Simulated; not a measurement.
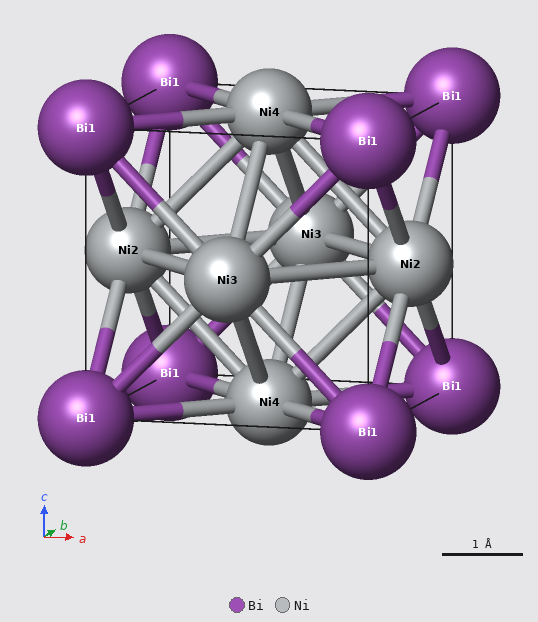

The input geometry (ball-and-stick view of the cell of the calculation, seen slightly off an axis; atoms are numbered from 1 in the order of the input). Near neighbours in the crystal (not all of them lie inside the picture): Bi has 12 Ni at 2.61 Å; Ni has 4 Bi at 2.61 Å and 8 Ni at 2.61 Å.

## Run report: Ni$_{3}$Bi, geometry relaxation (part 1 of 2)

- system: Ni$_{3}$Bi (Pm-3m, 4 atoms in the cell)
- method: DFT PBE, scalar-relativistic, plane waves, PAW, no spin polarisation

The structure was made by swapping elements on the sites of another compound; it need not be a known phase. It belongs to a series of runs on one base structure; here: Al -> Bi on all its sites, cell and atoms relaxed. Figures and captions count atoms from 1; the log counts them from 0 in places.

The program's output:
```
Engine: dft, x86_64-unknown-linux-gnu
Pseudopotentials: kind: paw
Pseudopotential: Bi, paw, valence charge 15, recommended cutoff 420 eV (normal), Bi.paw
Pseudopotential: Ni, paw, valence charge 18, recommended cutoff 420 eV (normal), Ni.paw
Functional definition: PBE
  parameter kappa = 0.804
  parameter beta = 0.06672455060314922
  exchange = pbe_x(kappa = kappa, mu = beta*pi^2/3)
  correlation = pbe_c(beta = beta)
Crystal: 4 atoms, lattice volume = 50.489 Å³
Basis set: ecut = 420 eV, 1021 PW (Γ), exchange–correlation on 50×50×50 points (8 copies of the dense FFT grid, shifted against one another)
Bands: 42, of which v1, the nominal top of the filled ones, is band 35 counted from 1 (34 counted from 0)
Symmetry: 48 space group operations
Space group: Pm-3m (ITA 221), of the structure as read, at distance tolerance 3.7e-5 Å
k-points: 20 of 216
Non-local potential: Bi, projectors of the file, l = 0: 2, l = 1: 2, l = 2: 2, l = 3: 2
Non-local potential: Ni, projectors of the file, l = 0: 3, l = 1: 2, l = 2: 3, l = 3: 1
PAW form: soft (Blöchl's): semilocal exchange-correlation on the pseudo side does not see the compensation charge
PAW one-centre angular grid: Bi, 590 points (default); XC on 64 Gauss nodes
PAW one-centre angular grid: Ni, 590 points (default); XC on 64 Gauss nodes
Initial density: superposition of atomic densities (neutral atoms: chi_scale 0, normalization atom), corrected by the library's trained network
Initial wavefunctions: pseudopotential atomic-orbital guess
Functional: x = pbe(κ = 0.804, μ = 0.2195149727645171), c = pbe(β = 0.06672455060314922)
SCF iter   1: F=—  HF=-29914.720307 eV  |F-HF|=—  |Δ(HF+E_count)|=         —  Δρ=9.49e-3  dr2=2.97e-2  ethr=1.77e-3  ⟨swp⟩=5.9  Hψ=3127  notcnv=0  defer=10
preconditioner: auto → Kerker (q_TF=auto, 2.874 Å⁻¹)  [metal: Δε(μ)=0.053 eV  Ē_g=13.066 eV  σ=0.100 eV  W_gap=0.29  n_scr=18 (ndim 8)  ℏωp=35.1 eV  f_vac=0.000  D(μ)=4.03/eV (n_scr^D=56)]
SCF iter   2: F=—  HF=-29914.716085 eV  |F-HF|=—  |Δ(HF+E_count)|=   4.22e-3  Δρ=3.86e-3  dr2=7.42e-3  ethr=4.31e-5  ⟨swp⟩=1.9  Hψ=1210  notcnv=0  defer=14
SCF iter   3: F=—  HF=-29914.714386 eV  |F-HF|=—  |Δ(HF+E_count)|=   1.70e-3  Δρ=1.43e-3  dr2=1.71e-3  ethr=1.07e-5  ⟨swp⟩=1.4  Hψ=897  notcnv=0  defer=14
SCF iter   4: F=—  HF=-29914.714013 eV  |F-HF|=—  |Δ(HF+E_count)|=   3.73e-4  Δρ=4.84e-4  dr2=1.74e-4  ethr=2.47e-6  ⟨swp⟩=2.1  Hψ=1072  notcnv=0  defer=14
SCF iter   5: F=—  HF=-29914.713948 eV  |F-HF|=—  |Δ(HF+E_count)|=   6.49e-5  Δρ=8.25e-5  dr2=4.38e-6  ethr=2.52e-7  ⟨swp⟩=2.0  Hψ=1180  notcnv=0  defer=14
SCF iter   6: F=—  HF=-29914.713973 eV  |F-HF|=—  |Δ(HF+E_count)|=   2.53e-5  Δρ=3.15e-5  dr2=5.24e-7  ethr=6.35e-9  ⟨swp⟩=2.0  Hψ=1283  notcnv=0  defer=14
SCF iter   7: F=-29914.713973 eV  HF=-29914.713973 eV  |F-HF|=6.55e-9  |Δ(HF+E_count)|=   9.79e-8  Δρ=8.59e-6  dr2=2.48e-8  ethr=1.45e-10  ⟨swp⟩=10.0  Hψ=4478  notcnv=0
SCF 1 converged in 7 iterations: F = -29914.713973 eV  dr2 = 2.48e-8
  greatest PAW one-centre occupation: 1.001 electrons in one spin orbital (limit 2), on the Ni atom at site 3 (counted from 0), in its partial waves of l = 1
relax step   1: F+E_penalty+E_count = -29914.71397339 eV  Δ(F+E_penalty+E_count) = +0.000e0 eV  max|allowed force component| = 6.173e-29 eV/Å  Δτ_max = 0.0000 Å  P = +20.362 GPa  Ω = 50.489 Å³  (7 SCF iters, dr2 threshold 1.00e-7 eV, accepted)
Crystal: 4 atoms, lattice volume = 55.491 Å³
Basis set: ecut = 420 eV, 1045 PW (Γ), exchange–correlation on 50×50×50 points (8 copies of the dense FFT grid, shifted against one another)
Initial density: handed on by an earlier stage of this run
Initial wavefunctions: those handed on with the density
iter 1 solved again at ethr=1.13e-4 eV; its pass at ethr=3.10e-3 eV (dr2=7.82e-2 eV) is discarded
SCF iter   1: F=—  HF=-29915.067476 eV  |F-HF|=—  |Δ(HF+E_count)|=         —  Δρ=8.95e-3  dr2=8.18e-2  ethr=1.13e-4  ⟨swp⟩=1.9  Hψ=4708  notcnv=0
preconditioner: auto → Kerker (q_TF=auto, 2.829 Å⁻¹)  [metal: Δε(μ)=0.009 eV  Ē_g=12.415 eV  σ=0.100 eV  W_gap=0.05  n_scr=18 (ndim 8)  ℏωp=33.4 eV  f_vac=0.000  D(μ)=5.28/eV (n_scr^D=80)]
SCF iter   2: F=—  HF=-29915.054727 eV  |F-HF|=—  |Δ(HF+E_count)|=   1.27e-2  Δρ=5.10e-3  dr2=3.59e-2  ethr=1.13e-4  ⟨swp⟩=1.1  Hψ=842  notcnv=0
SCF iter   3: F=—  HF=-29915.044087 eV  |F-HF|=—  |Δ(HF+E_count)|=   1.06e-2  Δρ=2.09e-3  dr2=3.63e-3  ethr=5.20e-5  ⟨swp⟩=2.1  Hψ=1180  notcnv=0
SCF iter   4: F=—  HF=-29915.043158 eV  |F-HF|=—  |Δ(HF+E_count)|=   9.29e-4  Δρ=5.66e-4  dr2=1.34e-4  ethr=5.26e-6  ⟨swp⟩=2.0  Hψ=1154  notcnv=0
SCF iter   5: F=—  HF=-29915.043258 eV  |F-HF|=—  |Δ(HF+E_count)|=   9.92e-5  Δρ=1.34e-4  dr2=1.29e-5  ethr=1.94e-7  ⟨swp⟩=2.0  Hψ=1252  notcnv=0
SCF iter   6: F=—  HF=-29915.043255 eV  |F-HF|=—  |Δ(HF+E_count)|=   2.38e-6  Δρ=4.08e-5  dr2=1.42e-6  ethr=1.86e-8  ⟨swp⟩=2.2  Hψ=1251  notcnv=0
SCF iter   7: F=-29915.043255 eV  HF=-29915.043255 eV  |F-HF|=9.16e-8  |Δ(HF+E_count)|=   3.54e-7  Δρ=1.83e-5  dr2=1.44e-7  ethr=5.80e-10  ⟨swp⟩=7.0  Hψ=4207  notcnv=0
SCF 2 converged in 7 iterations: F = -29915.043255 eV  dr2 = 1.44e-7
relax step   2: F+E_penalty+E_count = -29915.04325481 eV  Δ(F+E_penalty+E_count) = -3.293e-1 eV  max|allowed force component| = 5.706e-29 eV/Å  Δτ_max = 0.0000 Å  P = +2.465 GPa  Ω = 55.491 Å³  energy of the carried Pulay correction = -2.747e-3 eV  (7 SCF iters, dr2 threshold 4.00e-7 eV, accepted)
Crystal: 4 atoms, lattice volume = 56.259 Å³
iter 1 solved again at ethr=2.19e-6 eV; its pass at ethr=3.10e-3 eV (dr2=1.51e-3 eV) is discarded
SCF iter   1: F=—  HF=-29915.050113 eV  |F-HF|=—  |Δ(HF+E_count)|=         —  Δρ=1.20e-3  dr2=1.56e-3  ethr=2.19e-6  ⟨swp⟩=2.0  Hψ=4461  notcnv=0
preconditioner: auto → Kerker (q_TF=auto, 2.823 Å⁻¹)  [metal: Δε(μ)=0.030 eV  Ē_g=12.278 eV  σ=0.100 eV  W_gap=0.17  n_scr=18 (ndim 8)  ℏωp=33.2 eV  f_vac=0.000  D(μ)=5.31/eV (n_scr^D=80)]
SCF iter   2: F=—  HF=-29915.049869 eV  |F-HF|=—  |Δ(HF+E_count)|=   2.44e-4  Δρ=6.75e-4  dr2=6.64e-4  ethr=2.19e-6  ⟨swp⟩=1.0  Hψ=840  notcnv=0
SCF iter   3: F=—  HF=-29915.049683 eV  |F-HF|=—  |Δ(HF+E_count)|=   1.86e-4  Δρ=3.37e-4  dr2=8.39e-5  ethr=9.62e-7  ⟨swp⟩=2.4  Hψ=1092  notcnv=0
SCF iter   4: F=—  HF=-29915.049766 eV  |F-HF|=—  |Δ(HF+E_count)|=   8.26e-5  Δρ=7.25e-5  dr2=2.52e-6  ethr=1.22e-7  ⟨swp⟩=2.0  Hψ=1182  notcnv=0
iter 5 did not close the SCF: its close was put off for the readings that it lacked (scf_convergence_deferred on its scf_iter line)
SCF iter   5: F=-29915.049765 eV  HF=-29915.049765 eV  |F-HF|=1.17e-7  |Δ(HF+E_count)|=   6.86e-7  Δρ=1.98e-5  dr2=2.75e-7  ethr=3.65e-9  ⟨swp⟩=2.2  Hψ=1353  notcnv=0
SCF iter   6: F=-29915.049765 eV  HF=-29915.049765 eV  |F-HF|=1.06e-8  |Δ(HF+E_count)|=   4.48e-8  Δρ=5.25e-6  dr2=2.37e-8  ethr=3.98e-10  ⟨swp⟩=3.6  Hψ=3696  notcnv=0
SCF 3 converged in 6 iterations: F = -29915.049765 eV  dr2 = 2.37e-8
  greatest PAW one-centre occupation: 1.001 electrons in one spin orbital (limit 2), on the Ni atom at site 1 (counted from 0), in its partial waves of l = 1
relax step   3: F+E_penalty+E_count = -29915.04976501 eV  Δ(F+E_penalty+E_count) = -6.510e-3 eV  max|allowed force component| = 2.465e-29 eV/Å  Δτ_max = 0.0000 Å  P = +0.446 GPa  Ω = 56.259 Å³  energy of the carried Pulay correction = -3.145e-3 eV  (6 SCF iters, dr2 threshold 4.00e-7 eV, accepted)
Basis set: ecut = 420 eV, 1045 PW (Γ), exchange–correlation on 54×54×54 points (8 copies of the dense FFT grid, shifted against one another)
Initial wavefunctions: pseudopotential atomic-orbital guess (no wavefunctions were taken with the density)
iter 1 solved again at ethr=6.11e-8 eV; its pass at ethr=3.10e-3 eV (dr2=4.22e-5 eV) is discarded
SCF iter   1: F=—  HF=-29915.049678 eV  |F-HF|=—  |Δ(HF+E_count)|=         —  Δρ=1.38e-3  dr2=2.55e-5  ethr=6.11e-8  ⟨swp⟩=3.8  Hψ=5712  notcnv=0
preconditioner: auto → Kerker (q_TF=auto, 2.823 Å⁻¹)  [metal: Δε(μ)=0.034 eV  Ē_g=12.271 eV  σ=0.100 eV  W_gap=0.19  n_scr=18 (ndim 8)  ℏωp=33.2 eV  f_vac=0.000  D(μ)=5.29/eV (n_scr^D=80)]
SCF iter   2: F=—  HF=-29915.051703 eV  |F-HF|=—  |Δ(HF+E_count)|=   2.03e-3  Δρ=7.06e-4  dr2=7.31e-6  ethr=3.69e-8  ⟨swp⟩=1.2  Hψ=844  notcnv=0
SCF iter   3: F=—  HF=-29915.052449 eV  |F-HF|=—  |Δ(HF+E_count)|=   7.46e-4  Δρ=2.65e-5  dr2=2.09e-7  ethr=1.06e-8  ⟨swp⟩=1.1  Hψ=841  notcnv=0
SCF iter   4: F=—  HF=-29915.052427 eV  |F-HF|=—  |Δ(HF+E_count)|=   2.16e-5  Δρ=3.65e-6  dr2=4.45e-9  ethr=3.02e-10  ⟨swp⟩=2.0  Hψ=1441  notcnv=0
iter 5 did not close the SCF: its close was put off for the readings that it lacked (scf_convergence_deferred on its scf_iter line)
SCF iter   5: F=-29915.052427 eV  HF=-29915.052427 eV  |F-HF|=6.18e-10  |Δ(HF+E_count)|=   3.29e-9  Δρ=2.86e-6  dr2=3.12e-9  ethr=6.44e-12  ⟨swp⟩=2.0  Hψ=1367  notcnv=0
SCF iter   6: F=-29915.052427 eV  HF=-29915.052427 eV  |F-HF|=3.06e-10  |Δ(HF+E_count)|=   1.55e-9  Δρ=7.74e-7  dr2=3.22e-10  ethr=4.53e-12  ⟨swp⟩=3.1  Hψ=3088  notcnv=0
SCF 4 converged in 6 iterations: F = -29915.052427 eV  dr2 = 3.22e-10
relax step   4: F+E_penalty+E_count = -29915.05242728 eV  Δ(F+E_penalty+E_count) = -2.662e-3 eV  max|allowed force component| = 1.354e-29 eV/Å  Δτ_max = 0.0000 Å  P = +0.468 GPa  Ω = 56.259 Å³  stress off target by 4.68e-1 GPa  SCF on the basis re-selected at this cell (its energy is not comparable with the rows above)  (6 SCF iters)
```

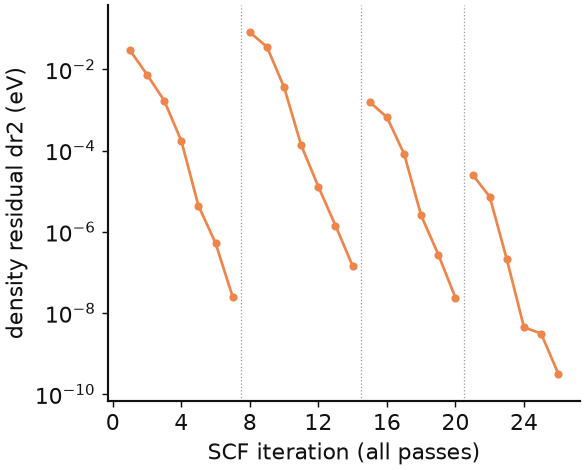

Convergence of the self-consistent field: density residual dr2 against the SCF iteration. The dotted lines part the SCF passes of the relaxation: geometry steps, rejected trials and re-solves on a re-selected basis. The passes take 7, 7, 6 and 6 iterations.

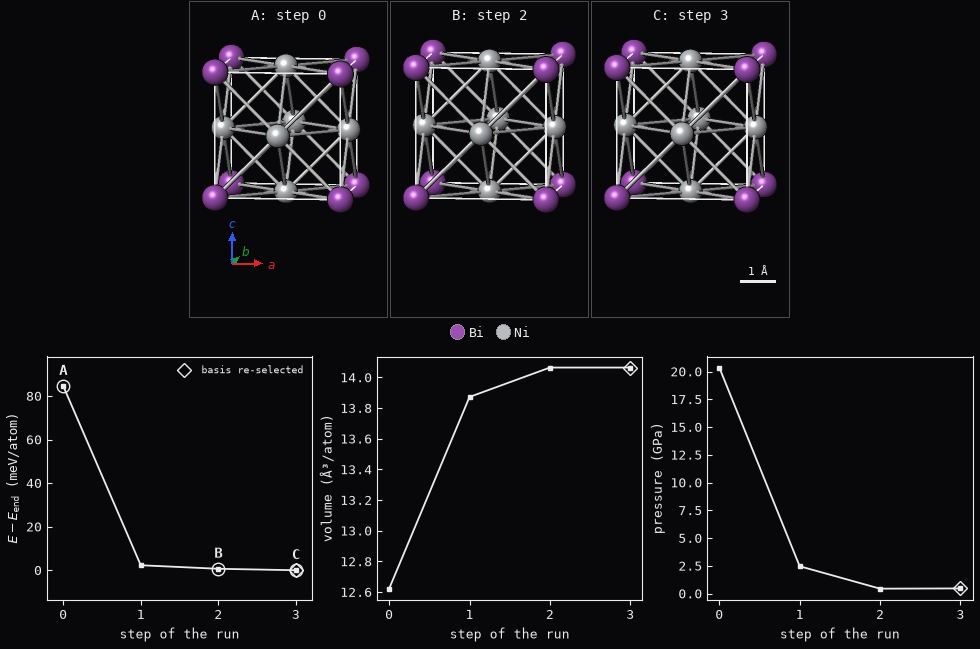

Frames of the relaxation (ball-and-stick view of the cell of the calculation, seen at an oblique angle) above the curves, on which the letters mark them (the first geometry is step 0 here and step 1 in the log).

Timing: the PBE cell relaxation behind this (4 atoms in its input) took 26 s of wall time on one thread of Intel Xeon at 2.5 GHz (Skylake/Cascade Lake), with a peak memory of 0.39 GiB. Command: `dft run input.yaml --threads 1 --pin off --max-ram 2560MiB --backend cpu --events-out ev --progress --plain --runs-dir out`. The host was shared with other jobs. The program was a development build.
